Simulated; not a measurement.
# CaC₂: electron bands

CaC₂ in the orthorhombic space group Immm, with a = 3.733 Å, b = 4.844 Å and c = 5.261 Å. These bands were calculated with the r²SCAN functional (a plane-wave cutoff of 500 eV and 10 × 10 × 10 k-points). Dots are the computed points. Zero is the top of the valence band.

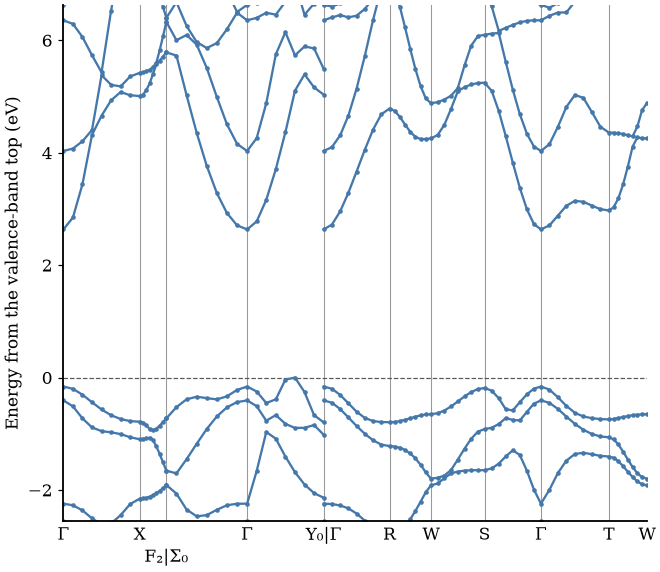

On the lines shown, the highest filled state is between Y₀ and Γ (about 37 % of the way from Y₀), the lowest empty one at Γ. That makes an indirect gap of 2.63 eV. Vertical transitions start at 2.79 eV, at Γ. The structure is taken as given: this run doesn't tell whether it is the form that the compound takes at room conditions.

```
point  highest filled (eV)  lowest empty (eV)  difference (eV)
    Γ                −0.16               2.63             2.79
    X                −0.79               5.01             5.79
   F₂                −0.73               5.78             6.51
   Σ₀                −0.73               5.78             6.51
   Y₀                −0.80               5.03             5.83
    R                −0.79               4.79             5.58
    W                −0.65               4.25             4.91
    S                −0.19               5.25             5.43
    T                −0.75               2.97             3.72
```

Measured cost of the runs behind these results (r2SCAN, CaC2, 3 atoms, k-mesh 10×10×10, cutoff 500 eV), all on 2 threads of Arm Neoverse V1, shared host:

| run | dense mesh | wall time |
| --- | --- | --- |
| SCF | – | 10 s |
| SCF, dense-mesh levels and bands, from a saved state | 12×12×12 | 18 s |
